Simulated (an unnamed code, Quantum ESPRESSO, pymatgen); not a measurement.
## Which functional reproduces the cell of K2CaC2O6 (Butschliite)?

A determination of K2CaC2O6 (Butschliite) (doi:10.1107/S0108270184007721, 1984; from the Crystallography Open Database) has the symmetry R-3m by its coordinates and, in the standard setting, a = 5.3822 Å, c = 18.1560 Å; the temperature isn't stated. Of 2 other database entries left by a screen for date, conditions and known doubts (one for each paper, copies merged, outliers from papers on other subjects dropped), 2 agree within 0.3 % on the edges; their volumes differ by -0.3 to +0.2 %. The calculations give a static lattice, without the thermal and zero-point expansion that the measured cell holds, so a cell somewhat smaller than measured can be the better one. How near does each level of theory come, and at what cost?

Main program and level: unnamed code; plane-wave DFT, scalar-relativistic, without spin-orbit coupling; levels PBEsol, LDA and PBEsol-D3(BJ), program as each step says.

## Step 1: Starting point

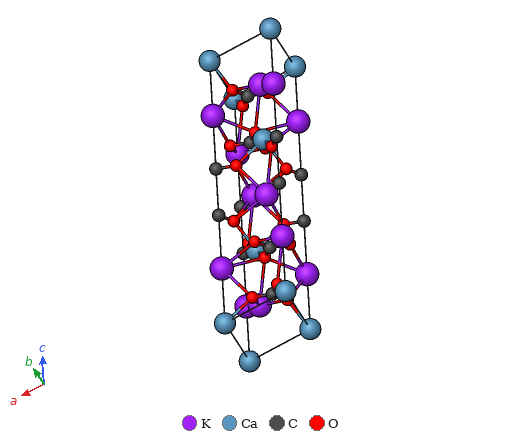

The cell as given, from a free direction (potassium purple, calcium blue, carbon dark grey, oxygen red). This picture shows the conventional cell, with its axes. Bonds to atoms that aren't drawn are left out. Some periodic images of atoms are drawn too.

## Step 2: PBEsol, the base run

PBEsol is the base level; it sets the cell against which the other runs are read. The cutoff is 420 eV.

Input file input.yaml:

```yaml
crystal:
  lattice:
    - [2.6911, 1.5537073094, 6.052]
    - [-2.6911, 1.5537073094, 6.052]
    - [0.0, -3.1074146188, 6.052]
  atoms:
    - { symbol: K, position: [0.20927, 0.20927, 0.20927] }
    - { symbol: K, position: [0.79073, 0.79073, 0.79073] }
    - { symbol: Ca, position: [0.0, 0.0, 0.0] }
    - { symbol: C, position: [0.58831, 0.58831, 0.58831] }
    - { symbol: C, position: [0.41169, 0.41169, 0.41169] }
    - { symbol: O, position: [0.72528, 0.312, 0.72528] }
    - { symbol: O, position: [0.72528, 0.72528, 0.312] }
    - { symbol: O, position: [0.312, 0.72528, 0.72528] }
    - { symbol: O, position: [0.27472, 0.688, 0.27472] }
    - { symbol: O, position: [0.688, 0.27472, 0.27472] }
    - { symbol: O, position: [0.27472, 0.27472, 0.688] }
kpoints:
  mp_grid: { grid: [6, 6, 6] }
scf:
  occupations: { method: fermi_dirac, width: 0.05 }
hamiltonian:
  xc: pbesol
  pseudopotentials: { kind: paw }
relax:
  f_tol: 0.01
  max_steps: 60
  cell: { stress_tol: 0.02 }
output:
  forces: true
  stress: true
```

The run is started by

```bash
> dft run input.yaml --threads 4 --pin off --max-ram 8192MiB --backend cpu --events-out ev --progress --plain --runs-dir out
```

Numbers of over 12 decimals in the logs are rounded to 6 here.

The program printed:

```text
Engine: dft, x86_64-unknown-linux-gnu
Pseudopotentials: kind: paw
Pseudopotential: K, paw, valence charge 9, recommended cutoff 420 eV (normal), K.paw
Pseudopotential: Ca, paw, valence charge 10, recommended cutoff 420 eV (normal), Ca.paw
Pseudopotential: C, paw, valence charge 4, recommended cutoff 420 eV (normal), C.paw
Pseudopotential: O, paw, valence charge 6, recommended cutoff 420 eV (normal), O.paw
Functional definition: PBEsol
  exchange = pbesol_x
  correlation = pbesol_c
Crystal: 11 atoms, lattice volume = 151.827 Å³
Basis set: ecut = 420 eV, 2979 PW (Γ), exchange–correlation on 96×96×96 points (8 copies of the dense FFT grid, shifted against one another)
Bands: 47, of which v1, the nominal top of the filled ones, is band 36 counted from 1 (35 counted from 0)
Symmetry: 12 space group operations
Space group: R-3m (ITA 166), of the structure as read, at distance tolerance 5.3e-5 Å
k-points: 32 of 216
Non-local potential: K, projectors of the file, l = 0: 3, l = 1: 2, l = 2: 2
Non-local potential: Ca, projectors of the file, l = 0: 3, l = 1: 2, l = 2: 2
Non-local potential: C, projectors of the file, l = 0: 2, l = 1: 2, l = 2: 1
Non-local potential: O, projectors of the file, l = 0: 2, l = 1: 2, l = 2: 1
PAW form: soft (Blöchl's): semilocal exchange-correlation on the pseudo side does not see the compensation charge
PAW frozen core: K, regenerated for the run's functional, and the local potential with it (the file was generated under x = pbe(κ = 0.804, μ = 0.219515), c = pbe(β = 0.066725))
PAW frozen core: Ca, regenerated for the run's functional, and the local potential with it (the file was generated under x = pbe(κ = 0.804, μ = 0.219515), c = pbe(β = 0.066725))
PAW frozen core: C, regenerated for the run's functional, and the local potential with it (the file was generated under x = pbe(κ = 0.804, μ = 0.219515), c = pbe(β = 0.066725))
PAW frozen core: O, regenerated for the run's functional, and the local potential with it (the file was generated under x = pbe(κ = 0.804, μ = 0.219515), c = pbe(β = 0.066725))
PAW one-centre angular grid: K, 110 points (default); XC on 64 Gauss nodes
PAW one-centre angular grid: Ca, 110 points (default); XC on 64 Gauss nodes
PAW one-centre angular grid: C, 110 points (default); XC on 64 Gauss nodes
PAW one-centre angular grid: O, 110 points (default); XC on 64 Gauss nodes
Initial density: superposition of atomic densities (neutral atoms: chi_scale 0, normalization atom), corrected by the library's trained network
Initial wavefunctions: pseudopotential atomic-orbital guess
Functional: x = pbesol(κ = 0.804, μ = 0.123457), c = pbesol(β = 0.046)
SCF iter   1: F=—  HF=-8691.847747 eV  |F-HF|=—  |Δ(HF+E_count)|=         —  Δρ=9.96e-3  dr2=1.15e-1  ethr=1.77e-3  ⟨swp⟩=9.2  Hψ=7360  notcnv=0  defer=14
preconditioner: auto → Resta (q_TF=auto, 2.409 Å⁻¹)  ε∞=3.2  [insulator: Δε(μ)=4.210 eV  Ē_g=16.407 eV  σ=0.050 eV  W_gap=1.00  n_scr=34 (ndim 8)  ℏωp=24.5 eV  f_vac=0.064  D(μ)=0.00/eV (n_scr^D=0)  ε∞_Penn≈3.2]
SCF iter   2: F=—  HF=-8691.818519 eV  |F-HF|=—  |Δ(HF+E_count)|=   2.92e-2  Δρ=2.09e-3  dr2=4.82e-3  ethr=1.60e-4  ⟨swp⟩=2.0  Hψ=2985  notcnv=0  defer=158
SCF iter   3: F=—  HF=-8691.818109 eV  |F-HF|=—  |Δ(HF+E_count)|=   4.11e-4  Δρ=8.88e-4  dr2=1.02e-3  ethr=6.70e-6  ⟨swp⟩=2.0  Hψ=2298  notcnv=0  defer=158
SCF iter   4: F=—  HF=-8691.818342 eV  |F-HF|=—  |Δ(HF+E_count)|=   2.34e-4  Δρ=2.33e-4  dr2=4.46e-5  ethr=1.41e-6  ⟨swp⟩=2.6  Hψ=2556  notcnv=0  defer=158
SCF iter   5: F=—  HF=-8691.818521 eV  |F-HF|=—  |Δ(HF+E_count)|=   1.79e-4  Δρ=4.26e-5  dr2=2.95e-6  ethr=6.20e-8  ⟨swp⟩=2.0  Hψ=2071  notcnv=0  defer=158
SCF iter   6: F=—  HF=-8691.818524 eV  |F-HF|=—  |Δ(HF+E_count)|=   2.82e-6  Δρ=9.89e-6  dr2=1.51e-7  ethr=4.09e-9  ⟨swp⟩=2.0  Hψ=2383  notcnv=0  defer=158
SCF iter   7: F=-8691.818524 eV  HF=-8691.818524 eV  |F-HF|=4.63e-9  |Δ(HF+E_count)|=   2.86e-7  Δρ=2.59e-6  dr2=7.82e-9  ethr=1.39e-10  ⟨swp⟩=4.0  Hψ=4715  notcnv=0
SCF 1 converged in 7 iterations: F = -8691.818524 eV  dr2 = 7.82e-9
  greatest PAW one-centre occupation: 0.996 electrons in one spin orbital (limit 2), on the Ca atom at site 2 (counted from 0), in its partial waves of l = 0
relax step   1: F+E_penalty+E_count = -8691.81852412 eV  Δ(F+E_penalty+E_count) = +0.000e0 eV  max|allowed force component| = 6.246e-1 eV/Å  Δτ_max = 0.0000 Å  P = +0.638 GPa  Ω = 151.827 Å³  (7 SCF iters, dr2 threshold 1.00e-7 eV, accepted)
[... from here on, the SCF cycles and remarks between the steps are left out ...]
relax step   2: F+E_penalty+E_count = -8691.81267552 eV  Δ(F+E_penalty+E_count) = +5.849e-3 eV  max|allowed force component| = 9.146e-1 eV/Å  Δτ_max = 0.0636 Å  P = +0.696 GPa  Ω = 148.369 Å³  energy of the carried Pulay correction = +1.219e-2 eV  (6 SCF iters, dr2 threshold 1.10e-6 eV, rejected (line search))
relax step   3: F+E_penalty+E_count = -8691.84469128 eV  Δ(F+E_penalty+E_count) = -2.617e-2 eV  max|allowed force component| = 2.204e-1 eV/Å  Δτ_max = 0.0151 Å  P = +0.612 GPa  Ω = 149.675 Å³  energy of the carried Pulay correction = +7.551e-3 eV  (9 SCF iters, accepted)
relax step   4: F+E_penalty+E_count = -8691.84721118 eV  Δ(F+E_penalty+E_count) = -2.520e-3 eV  max|allowed force component| = 7.850e-2 eV/Å  Δτ_max = 0.0032 Å  P = +0.367 GPa  Ω = 149.519 Å³  energy of the carried Pulay correction = +8.106e-3 eV  (4 SCF iters, dr2 threshold 1.10e-6 eV, accepted)
relax step   5: F+E_penalty+E_count = -8691.84677055 eV  Δ(F+E_penalty+E_count) = +4.406e-4 eV  max|allowed force component| = 5.956e-3 eV/Å  Δτ_max = 0.0017 Å  P = +0.085 GPa  Ω = 149.798 Å³  energy of the carried Pulay correction = +7.118e-3 eV  (4 SCF iters, dr2 threshold 6.80e-7 eV, accepted)
relax step   6: F+E_penalty+E_count = -8691.84631816 eV  Δ(F+E_penalty+E_count) = +4.524e-4 eV  max|allowed force component| = 2.410e-3 eV/Å  Δτ_max = 0.0006 Å  P = -0.001 GPa  Ω = 149.939 Å³  energy of the carried Pulay correction = +6.620e-3 eV  (5 SCF iters, dr2 threshold 3.20e-8 eV, accepted)
relax step   7: F+E_penalty+E_count = -8691.83984947 eV  Δ(F+E_penalty+E_count) = +6.469e-3 eV  max|allowed force component| = 1.969e-3 eV/Å  Δτ_max = 0.0000 Å  P = -0.075 GPa  Ω = 149.939 Å³  stress off target by 8.56e-2 GPa  SCF on the basis re-selected at this cell (its energy is not comparable with the rows above)  (6 SCF iters)
relax step   8: F+E_penalty+E_count = -8691.84048286 eV  Δ(F+E_penalty+E_count) = -6.334e-4 eV  max|allowed force component| = 6.113e-4 eV/Å  Δτ_max = 0.0007 Å  P = -0.006 GPa  Ω = 149.770 Å³  energy of the carried Pulay correction = +5.959e-4 eV  (5 SCF iters, dr2 threshold 1.83e-8 eV, accepted)
relax step   9: F+E_penalty+E_count = -8691.83993348 eV  Δ(F+E_penalty+E_count) = +5.494e-4 eV  max|allowed force component| = 5.520e-4 eV/Å  Δτ_max = 0.0000 Å  P = -0.009 GPa  Ω = 149.770 Å³  stress off target by 1.37e-2 GPa  SCF on the basis re-selected at this cell (its energy is not comparable with the rows above)  (6 SCF iters)
basis re-selected at this cell: Δ(F+E_penalty+E_count) = +5.494e-4 eV, ΔP = -0.003 GPa vs the last step (what re-selecting the basis moved, of the pressure what is left beyond the Pulay correction that the steps carried, after the strain that the cell walked since its last selection, with what the two solves' SCF thresholds leave and, on support functions, any second-order correction that the steps lacked; it is no m [...]
SCF converged after 6 iterations
Free energy (F): -8691.839933 eV
Harris-Foulkes:  -8691.839933 eV  (|F-HF|=1.82e-12)
Internal energy: -8691.839933 eV  (E = F + TS)
E sigma→0 (E₀):  -8691.839933 eV
Fermi energy:    6.982287 eV
--- Per-component energies (eV) ---
  E_band       = -475.710245
  E_kinetic    = 2021.854604
  E_local      = -4492.646365  (includes V_loc(G=0)·N_el)
  E_nonlocal   = 436.711084
  E_hartree    = 1544.455739
  E_xc         = -934.802880
  E_vxc        = -1176.398629  (∫ρ·V_xc dr)
  E_paw        = -3467.545446  (= ΣΔE_a)
  E_vpaw       = -354.157226  (= ΣTr[D̂ρ^β])
  E_aug_tail   = 0.014809  (compensation charges beyond the density's cutoff)
  E_ewald      = -3800.469971
  E_core_change = 0.588493  (= ΣΔE_core)
  E_smearing   = -0.000000  (= −TS)
  E_closure    = 0.000000  (closes the sum)
  Σ components = -8691.839933   (vs F -8691.839933, Δ=0.00e0)
--- Forces (eV/Å), atoms counted from 1 ---
  atom   1  K     -0.00000000     0.00000000    -0.00038120
  atom   2  K      0.00000000     0.00000000     0.00038120
  atom   3  Ca     0.00000000     0.00000000     0.00000000
  atom   4  C     -0.00000000    -0.00000000     0.00018440
  atom   5  C      0.00000000     0.00000000    -0.00018440
  atom   6  O     -0.00047807     0.00027602     0.00044543
  atom   7  O      0.00000000    -0.00055203     0.00044543
  atom   8  O      0.00047807     0.00027602     0.00044543
  atom   9  O      0.00047807    -0.00027602    -0.00044543
  atom  10  O     -0.00047807    -0.00027602    -0.00044543
  atom  11  O      0.00000000     0.00055203    -0.00044543
  max |Σ_I F_I| component: 1.73e-18 eV/Å
--- Stress (GPa, compression-positive) ---
       -0.007281       0.000000      -0.000000
        0.000000      -0.007281       0.000000
       -0.000000       0.000000      -0.013653
  P = ⅓ Tr σ = -0.0094 GPa (-0.094 kbar)
--- Relaxed structure (7 steps of the walk, 6 accepted, 2 SCFs on fresh bases) ---
  F+E_penalty+E_count = -8691.83993348 eV   max|allowed force component| = 5.520e-4 eV/Å   (the final SCF, on the basis selected at the relaxed cell)
  cell:  # Å, volume = 149.7700 Å³
    - [2.681939, 1.548418, 6.010859]
    - [-2.681939, 1.548418, 6.010859]
    - [0, -3.096836, 6.010859]
  atoms:
    - { symbol: K, position: [0.209348, 0.209348, 0.209348] }
    - { symbol: K, position: [0.790652, 0.790652, 0.790652] }
    - { symbol: Ca, position: [0, 0, 0] }
    - { symbol: C, position: [0.587724, 0.587724, 0.587724] }
    - { symbol: C, position: [0.412276, 0.412276, 0.412276] }
    - { symbol: O, position: [0.726338, 0.309095, 0.726338] }
    - { symbol: O, position: [0.726338, 0.726338, 0.309095] }
    - { symbol: O, position: [0.309095, 0.726338, 0.726338] }
    - { symbol: O, position: [0.273662, 0.690905, 0.273662] }
    - { symbol: O, position: [0.690905, 0.273662, 0.273662] }
    - { symbol: O, position: [0.273662, 0.273662, 0.690905] }
```

It took 15 s on 4 threads of Intel Xeon 6975P-C (Granite Rapids), shared host; peak memory 0.69 GiB.

The PAW files were generated with PBE; the program regenerates their frozen core and local potential for this functional.

The steps of the relaxation:

```
step  energy less that of the first step (eV)  largest force component (eV/Å)  pressure (GPa)  volume (Å³)
   1                                   0.0000                          0.6246            0.64       151.83
   2                                   0.0058                          0.9146            0.70       148.37
   3                                  -0.0262                          0.2204            0.61       149.68
   4                                  -0.0287                          0.0785            0.37       149.52
   5                                  -0.0282                          0.0060            0.08       149.80
   6                                  -0.0278                          0.0024            0.00       149.94
  7*                                  -0.0213                          0.0020           -0.07       149.94
   8                                  -0.0220                          0.0006           -0.01       149.77
  9*                                  -0.0214                          0.0006           -0.01       149.77
```

Relaxation steps marked * repeat the geometry before them on a plane-wave basis chosen anew for their cell, so energy and pressure can jump there. Relaxation step 2 was tried and not accepted.

The run keeps the 12 symmetry operations that it works with, so distortions that break them were not tested.

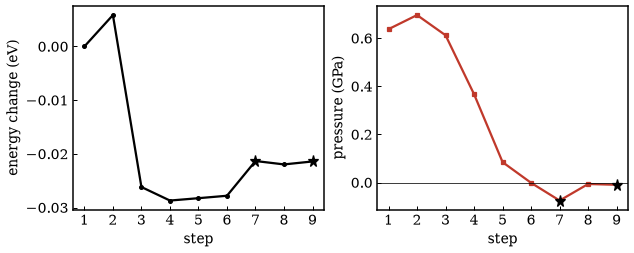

Energy and pressure along the relaxation. Stars mark steps on a basis chosen anew.

```
conventional cell, symmetrised  before   after  change
                         a (Å)   5.382   5.364  -0.3 %
                         b (Å)   5.382   5.364  -0.3 %
                         c (Å)  18.156  18.033  -0.7 %
              volume (Å³/atom)   13.80   13.62  -1.4 %
```

The atoms that moved most (Å, as changes of fractional coordinates times the final cell):

```
atom      dx      dy      dz  length
  O7   0.000   0.012  -0.005   0.013
  O6   0.011  -0.006  -0.005   0.013
  O8  -0.011  -0.006  -0.005   0.013
 O11   0.000  -0.012   0.005   0.013
 O10   0.011   0.006   0.005   0.013
  O9  -0.011   0.006   0.005   0.013
  C4   0.000   0.000  -0.011   0.011
  C5   0.000   0.000   0.011   0.011
```

Final coordinates:

```xyz
11
Lattice="2.6819 1.5484 6.0109 -2.6819 1.5484 6.0109 0.0000 -3.0968 6.0109" Properties=species:S:1:pos:R:3 pbc="T T T"
K     0.0000    0.0000    3.7751
K     0.0000    0.0000   14.2575
Ca    0.0000    0.0000    0.0000
C     0.0000    0.0000   10.5982
C     0.0000    0.0000    7.4344
O     1.1190   -0.6461   10.5897
O     0.0000    1.2921   10.5897
O    -1.1190   -0.6461   10.5897
O    -1.1190    0.6461    7.4428
O     1.1190    0.6461    7.4428
O     0.0000   -1.2921    7.4428
```

Conventional cell: a = 5.3639 Å (-0.34 %), c = 18.0326 Å (-0.68 %); volume 13.615 Å³ an atom.

PBEsol: volume error -1.4 %.

## Step 3: LDA

LDA binds too strongly as a rule, so it should give a small cell.

Changes to input.yaml since step 2:

```diff
@@ -22,3 +22,3 @@
 hamiltonian:
-  xc: pbesol
+  xc: lda
   pseudopotentials: { kind: paw }
```

The program printed:

```text
[...]
Crystal: 11 atoms, lattice volume = 151.827 Å³
Basis set: ecut = 420 eV, 2979 PW (Γ)
Bands: 47, of which v1, the nominal top of the filled ones, is band 36 counted from 1 (35 counted from 0)
Symmetry: 12 space group operations
[...]
k-points: 32 of 216
[...]
- { symbol: C, position: [0.585997, 0.585997, 0.585997] }
    - { symbol: C, position: [0.414003, 0.414003, 0.414003] }
    - { symbol: O, position: [0.725674, 0.305350, 0.725674] }
    - { symbol: O, position: [0.725674, 0.725674, 0.305350] }
    - { symbol: O, position: [0.305350, 0.725674, 0.725674] }
    - { symbol: O, position: [0.274326, 0.694650, 0.274326] }
    - { symbol: O, position: [0.694650, 0.274326, 0.274326] }
    - { symbol: O, position: [0.274326, 0.274326, 0.694650] }
[key lines of the parts left out:]
SCF converged after 5 iterations
Free energy (F): -8590.613620 eV
Fermi energy:    7.280173 eV
P = ⅓ Tr σ = -0.0027 GPa (-0.027 kbar)
```

It took 20 s on 4 threads; peak memory 0.64 GiB; 71 s of CPU time.

Conventional cell: a = 5.2864 Å (-1.78 %), c = 17.4061 Å (-4.13 %); volume 12.766 Å³ an atom.

LDA: volume error -7.5 %, against -1.4 % for PBEsol; the edges move by 3.47 % at most.

## Step 4: PBEsol (QE, GBRV)

Another program, Quantum ESPRESSO, with other potentials tests how much of the PBEsol result belongs to the implementation.

Input file pw.in:

```
&control
  calculation = 'vc-relax'
  pseudo_dir = './'
  outdir = './tmp'
  disk_io = 'none'
  tstress = .true.
  tprnfor = .true.
  forc_conv_thr = 3.89e-04
  etot_conv_thr = 1.0e-4
  nstep = 60
/
&system
  ibrav = 0
  nat = 11
  ntyp = 4
  ecutwfc = 40
  ecutrho = 240
  occupations = 'smearing'
  smearing = 'fd'
  degauss = 0.00367
/
&electrons
  conv_thr = 5.5e-08
  mixing_beta = 0.4
  electron_maxstep = 120
/
&ions
/
&cell
  press_conv_thr = 0.15
/
ATOMIC_SPECIES
  K 39.098 k_pbesol_v1.4.uspp.F.UPF
  Ca 40.078 ca_pbesol_v1.uspp.F.UPF
  C 12.011 c_pbesol_v1.2.uspp.F.UPF
  O 15.999 o_pbesol_v1.2.uspp.F.UPF
CELL_PARAMETERS angstrom
  2.69110000 1.55370731 6.05200000
  -2.69110000 1.55370731 6.05200000
  0.00000000 -3.10741462 6.05200000
ATOMIC_POSITIONS crystal
  K 0.20927000 0.20927000 0.20927000
  K 0.79073000 0.79073000 0.79073000
  Ca 0.00000000 0.00000000 0.00000000
  C 0.58831000 0.58831000 0.58831000
  C 0.41169000 0.41169000 0.41169000
  O 0.72528000 0.31200000 0.72528000
  O 0.72528000 0.72528000 0.31200000
  O 0.31200000 0.72528000 0.72528000
  O 0.27472000 0.68800000 0.27472000
  O 0.68800000 0.27472000 0.27472000
  O 0.27472000 0.27472000 0.68800000
K_POINTS automatic
  6 6 6 0 0 0
```

The run is started by

```bash
> OMP_NUM_THREADS=1 mpirun -n 4 pw.x -nk 4 -in pw.in > pw.x.log
```

The program printed:

```text
Program PWSCF v.7.5 starts

     This program is part of the open-source Quantum ESPRESSO suite
     for quantum simulation of materials; please cite
         "P. Giannozzi et al., J. Phys.:Condens. Matter 21 395502 (2009);
         "P. Giannozzi et al., J. Phys.:Condens. Matter 29 465901 (2017);
         "P. Giannozzi et al., J. Chem. Phys. 152 154105 (2020);
          URL
     in publications or presentations arising from this work. More details at

[...]
0.00000000  -0.00000428   0.00000000            0.00       -0.63        0.00
   0.00000000  -0.00000000  -0.00000717            0.00       -0.00       -1.05

     Message from routine punch:
     Nothing written, as per user request (disk_io='none')

     [... timings left out ...]
=------------------------------------------------------------------------------=
   JOB DONE.
=------------------------------------------------------------------------------=
[key lines of the parts left out:]
!    total energy              =    -405.80000342 Ry
the Fermi energy is     7.5509 ev
convergence has been achieved in  14 iterations
```

Conventional cell: a = 5.3567 Å (-0.47 %), c = 17.9042 Å (-1.39 %); volume 13.483 Å³ an atom.

PBEsol (QE, GBRV): volume error -2.3 %, against -1.4 % for PBEsol; the edges move by 0.71 % at most; the session doesn't test why, and the cutoff of that run wasn't checked.

(Continued in part 2 of 2.)

[Logs are printed without paths, hosts, clocks, repeated set-up lines and the standing remarks that a program may print on its own settings, such as how far it seeks lower states.]

[Hosts, paths, dates, database ids (printed as entryN), source tags and the programs' standing remarks are cut or masked in the printed files.]

[Quantum ESPRESSO's closing line is left out.]
